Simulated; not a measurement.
## Run report: SiO$_{2}$, single-point calculation

System: SiO$_{2}$ (P4₁2₁2, 12 atoms in the cell).
Method: DFT r2SCAN, scalar-relativistic, plane waves, PAW, no spin polarisation.

The structure derives from an entry of the Crystallography Open Database. Figures and captions count atoms from 1; the log counts them from 0 in places.

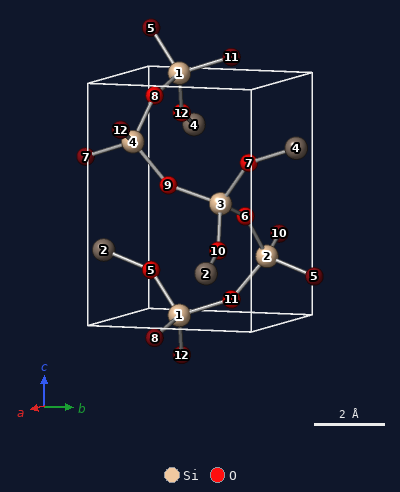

*The structure (ball-and-stick view of the cell of the calculation, seen slightly off an axis; neighbours outside the cell are drawn fainter; atoms are numbered from 1 in the order of the input).*

Near neighbours in the crystal (not all of them lie inside the picture): Si has 4 O at 1.60 to 1.61 Å; O has 2 Si at 1.60 to 1.61 Å.

Summary

- outcome: converged
- space group (tolerance 0.01 Å): P4₁2₁2 (92)
- electrons treated: 64
- free energy: −7120.2927 eV
- Fermi energy: 4.078 eV
- gap on the k-point mesh: 6.37 eV
- pressure: 1.72 GPa
- largest force (length of the vector): 0.183 eV/Å
- hardware: 2 threads of AMD EPYC (Zen 3), 189 GiB of memory available, shared host
- wall time: 18 s (CPU time 35 s)
- peak memory: 0.75 GiB

Input
```yaml
crystal:
  lattice:
    - [4.982, 0.0, 0.0]
    - [0.0, 4.982, 0.0]
    - [0.0, 0.0, 6.963]
  atoms:
    - { symbol: Si, position: [0.29897, 0.29897, 0.0] }
    - { symbol: Si, position: [0.20103, 0.79897, 0.25] }
    - { symbol: Si, position: [0.70103, 0.70103, 0.5] }
    - { symbol: Si, position: [0.79897, 0.20103, 0.75] }
    - { symbol: O, position: [0.23989, 0.10347, 0.17813] }
    - { symbol: O, position: [0.39653, 0.73989, 0.42813] }
    - { symbol: O, position: [0.76011, 0.89653, 0.67813] }
    - { symbol: O, position: [0.60347, 0.26011, 0.92813] }
    - { symbol: O, position: [0.73989, 0.39653, 0.57187] }
    - { symbol: O, position: [0.89653, 0.76011, 0.32187] }
    - { symbol: O, position: [0.26011, 0.60347, 0.07187] }
    - { symbol: O, position: [0.10347, 0.23989, 0.82187] }
basis:
  ecutwfc: 500
kpoints:
  mp_grid: { grid: [4, 4, 4] }
hamiltonian:
  xc: r2scan
scf:
  occupations: { method: gaussian, width: 0.1 }
output:
  forces: true
  stress: true
  eigenvalues: true
```

Run as:
```bash
dft run input.yaml --threads 2 --pin off --max-ram 5120MiB --backend cpu --events-out ev --progress --plain --runs-dir out
```

Log
```
Engine: dft, x86_64-unknown-linux-gnu
Pseudopotentials: kind: paw
Pseudopotential: Si, paw, valence charge 4, recommended cutoff 500 eV (meta_gga), Si.paw
Pseudopotential: O, paw, valence charge 6, recommended cutoff 500 eV (meta_gga), O.paw
Functional definition: r2SCAN
  parameter k0 = 0.174
  parameter k1 = 0.065
  parameter a1 = 4.9479
  exchange = r2scan_x(k0 = k0, k1 = k1, a1 = a1)
  correlation = r2scan_c
Crystal: 12 atoms, lattice volume = 172.824 Å³
Basis set: ecut = 500 eV, 4373 PW (Γ), exchange–correlation on 160×160×216 points (64 copies of the dense FFT grid, shifted against one another)
Bands: 44, of which v1, the nominal top of the filled ones, is band 32 counted from 1 (31 counted from 0)
Symmetry: 8 space group operations
Space group: P41212 (ITA 92), of the structure as read, at distance tolerance 5.6e-5 Å
k-points: 18 of 64
Non-local potential: Si, projectors of the file, l = 0: 2, l = 1: 2, l = 2: 2
Non-local potential: O, projectors of the file, l = 0: 2, l = 1: 2, l = 2: 1
PAW form: soft (Blöchl's): semilocal exchange-correlation on the pseudo side does not see the compensation charge
PAW frozen core: Si, regenerated for the run's functional (the file was generated under x = pbe(κ = 0.804, μ = 0.2195149727645171), c = pbe(β = 0.06672455060314922))
PAW frozen core: O, regenerated for the run's functional (the file was generated under x = pbe(κ = 0.804, μ = 0.2195149727645171), c = pbe(β = 0.06672455060314922))
PAW one-centre angular grid: Si, 302 points (default); XC on 160 Gauss nodes
PAW one-centre angular grid: O, 302 points (default); XC on 160 Gauss nodes
Initial density: superposition of atomic densities (neutral atoms: chi_scale 0, normalization atom), corrected by the library's trained network
Initial wavefunctions: pseudopotential atomic-orbital guess
Functional: x = r2scan, c = r2scan; τ floored in thin density (d = 2e-4 eV/Å³)
SCF iter   1: F=—  HF=-7119.954068 eV  |F-HF|=—  |Δ(HF+E_count)|=         —  Δρ=6.85e-3  dr2=7.93e-2  dr2_τ=1.09e0  ethr=1.77e-3  ⟨swp⟩=7.2  Hψ=4263  notcnv=0  defer=19
preconditioner: auto → Resta (q_TF=auto, 2.312 Å⁻¹)  ε∞=2.6  [insulator: Δε(μ)=6.419 eV  Ē_g=18.000 eV  σ=0.100 eV  W_gap=1.00  n_scr=36 (ndim 8)  ℏωp=22.6 eV  f_vac=0.232  D(μ)=0.00/eV (n_scr^D=0)  ε∞_Penn≈2.6]
SCF iter   2: F=—  HF=-7120.295253 eV  |F-HF|=—  |Δ(HF+E_count)|=   3.41e-1  Δρ=4.45e-3  dr2=2.25e-2  dr2_τ=1.77e-3  ethr=1.24e-4  ⟨swp⟩=2.5  Hψ=1649  notcnv=0  defer=99
SCF iter   3: F=—  HF=-7120.292584 eV  |F-HF|=—  |Δ(HF+E_count)|=   2.67e-3  Δρ=5.13e-4  dr2=3.70e-4  dr2_τ=1.82e-4  ethr=3.52e-5  ⟨swp⟩=3.0  Hψ=1405  notcnv=0  defer=45
automatic band count: iteration 3 solves 41 bands in place of 44: the levels show a gap, and the empty bands left out lie too high to hold charge; the band table lists the bands solved (type scf.n_extra_bands for more)
SCF iter   4: F=—  HF=-7120.292648 eV  |F-HF|=—  |Δ(HF+E_count)|=   6.37e-5  Δρ=1.57e-4  dr2=1.76e-5  dr2_τ=2.35e-6  ethr=5.79e-7  ⟨swp⟩=2.0  Hψ=1228  notcnv=0  defer=45
SCF iter   5: F=—  HF=-7120.292650 eV  |F-HF|=—  |Δ(HF+E_count)|=   2.04e-6  Δρ=5.84e-5  dr2=5.68e-6  dr2_τ=2.16e-7  ethr=2.75e-8  ⟨swp⟩=2.0  Hψ=1265  notcnv=0  defer=45
SCF iter   6: F=—  HF=-7120.292650 eV  |F-HF|=—  |Δ(HF+E_count)|=   2.22e-7  Δρ=1.70e-5  dr2=5.19e-7  dr2_τ=8.89e-9  ethr=8.88e-9  ⟨swp⟩=3.0  Hψ=1413  notcnv=0  defer=45
SCF iter   7: F=-7120.292650 eV  HF=-7120.292650 eV  |F-HF|=6.35e-9  |Δ(HF+E_count)|=   1.27e-7  Δρ=1.25e-6  dr2=4.24e-9  dr2_τ=2.95e-10  ethr=1.56e-10  ⟨swp⟩=12.2  Hψ=3740  notcnv=0
SCF 1 converged in 7 iterations: F = -7120.292650 eV  dr2 = 4.24e-9
  greatest PAW one-centre occupation: 0.870 electrons in one spin orbital (limit 2), on the O atom at site 11 (counted from 0), in its partial waves of l = 0
SCF converged after 7 iterations
Free energy (F): -7120.292650 eV
Harris-Foulkes:  -7120.292650 eV  (|F-HF|=6.35e-9)
Internal energy: -7120.292650 eV  (E = F + TS)
E sigma→0 (E₀):  -7120.292650 eV
Fermi energy:    4.077556 eV
--- Per-component energies (eV) ---
  E_band       = -405.400462
  E_kinetic    = 1623.195904
  E_local      = -4552.772013  (includes V_loc(G=0)·N_el)
  E_nonlocal   = 472.876480
  E_hartree    = 1681.788802
  E_xc         = -800.789398
  E_vxc        = -1060.295049  (∫ρ·V_xc dr)
  E_paw        = -3368.210098  (= ΣΔE_a)
  E_vpaw       = -318.942525  (= ΣTr[D̂ρ^β])
  E_aug_tail   = 0.008344  (compensation charges beyond the density's cutoff)
  E_vtau       = 66.949872  (kinetic-family band-sum trace: ∫τ·v_τ [+ j·A + Jᵃ·Aᵃ] dr)
  E_ewald      = -2175.829413
  E_core_change = -0.561259  (= ΣΔE_core)
  E_smearing   = -0.000000  (= −TS)
  E_closure    = 0.000000  (closes the sum)
  Σ components = -7120.292650   (vs F -7120.292650, Δ=0.00e0)
--- Forces (eV/Å), atoms counted from 1 ---
  atom   1  Si     0.12003822     0.12003822     0.00000000
  atom   2  Si    -0.12003822     0.12003822     0.00000000
  atom   3  Si    -0.12003822    -0.12003822     0.00000000
  atom   4  Si     0.12003822    -0.12003822    -0.00000000
  atom   5  O     -0.05126072    -0.04125899     0.17058547
  atom   6  O      0.04125899    -0.05126072     0.17058547
  atom   7  O      0.05126072     0.04125899     0.17058547
  atom   8  O     -0.04125899     0.05126072     0.17058547
  atom   9  O     -0.05126072     0.04125899    -0.17058547
  atom  10  O      0.04125899     0.05126072    -0.17058547
  atom  11  O      0.05126072    -0.04125899    -0.17058547
  atom  12  O     -0.04125899    -0.05126072    -0.17058547
  max |Σ_I F_I| component: 1.39e-16 eV/Å
--- Stress (GPa, compression-positive) ---
        1.581947       0.000000      -0.000000
        0.000000       1.581947      -0.000000
       -0.000000      -0.000000       1.985667
  P = ⅓ Tr σ = 1.7165 GPa (17.165 kbar)
--- Band table (eV; the first three rows and the last of 18) ---
  k-point 0: bands = ["-19.5799", "-18.6773", "-18.6773", "-17.5329", "-17.4798", "-17.4761", "-17.4651", "-17.4651", "-8.7323", "-6.6141", "-6.6141", "-5.0103", "-4.8856", "-4.8856", "-4.3824", "-4.2149", "-2.1354", "-2.1087", "-2.1087", "-1.5405", "-1.4765", "-1.1842", "-0.9589", "-0.9197", "-0.9197", "-0.4477", "-0.4477", "-0.3199", "0.2234", "0.6162", "0.6162", "0.8917", "7.2634", "10.5483", "10.5483", "11.0250", "11.0250", "11.5413", "11.8777", "12.9183", "12.9344"]
  k-point 1: bands = ["-19.5164", "-19.0423", "-18.2791", "-17.6342", "-17.4782", "-17.4739", "-17.4686", "-17.4653", "-8.5571", "-7.3818", "-5.9099", "-5.1020", "-4.8567", "-4.7750", "-4.4878", "-4.3208", "-2.0872", "-2.0803", "-1.9780", "-1.4891", "-1.4030", "-1.1587", "-1.1104", "-1.0044", "-0.9575", "-0.8372", "-0.1922", "0.0091", "0.2705", "0.4251", "0.5843", "0.7754", "7.6132", "9.6561", "10.9007", "11.2646", "11.3511", "11.5802", "11.6523", "12.7266", "12.7626"]
  k-point 2: bands = ["-19.3316", "-19.3316", "-17.9067", "-17.9067", "-17.4739", "-17.4739", "-17.4692", "-17.4692", "-8.0727", "-8.0727", "-5.3920", "-5.3920", "-4.6982", "-4.6982", "-4.5569", "-4.5569", "-2.0397", "-2.0397", "-1.6709", "-1.6709", "-1.2408", "-1.2408", "-1.0704", "-1.0704", "-1.0664", "-1.0664", "0.0973", "0.0973", "0.3735", "0.3735", "0.4929", "0.4929", "8.5201", "8.5201", "11.3156", "11.3156", "11.4485", "11.4485", "12.2707", "12.2707", "12.4902"]
  k-point 17: bands = ["-18.6392", "-18.6392", "-18.6392", "-18.6392", "-17.5410", "-17.5410", "-17.5410", "-17.5410", "-6.6348", "-6.6348", "-6.6348", "-6.6348", "-4.2651", "-4.2651", "-4.2651", "-4.2651", "-2.1447", "-2.1447", "-2.1447", "-2.1447", "-1.3913", "-1.3913", "-1.3913", "-1.3913", "-0.4844", "-0.4844", "-0.4844", "-0.4844", "0.2503", "0.2503", "0.2503", "0.2503", "10.8949", "10.8949", "10.8949", "10.8949", "11.5504", "11.5504", "11.5504", "11.5504", "12.3421"]
```

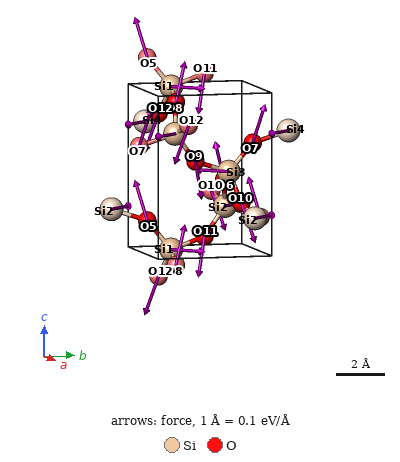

*Forces on the atoms as pink arrows (ball-and-stick view of the cell of the calculation, seen slightly off an axis; neighbours outside the cell are drawn fainter; atoms are numbered from 1 in the order of the input).*

The largest act on all 8 O atoms (0.18 eV/Å); all 4 Si atoms (0.17 eV/Å). The geometry is not a stationary point of this energy.
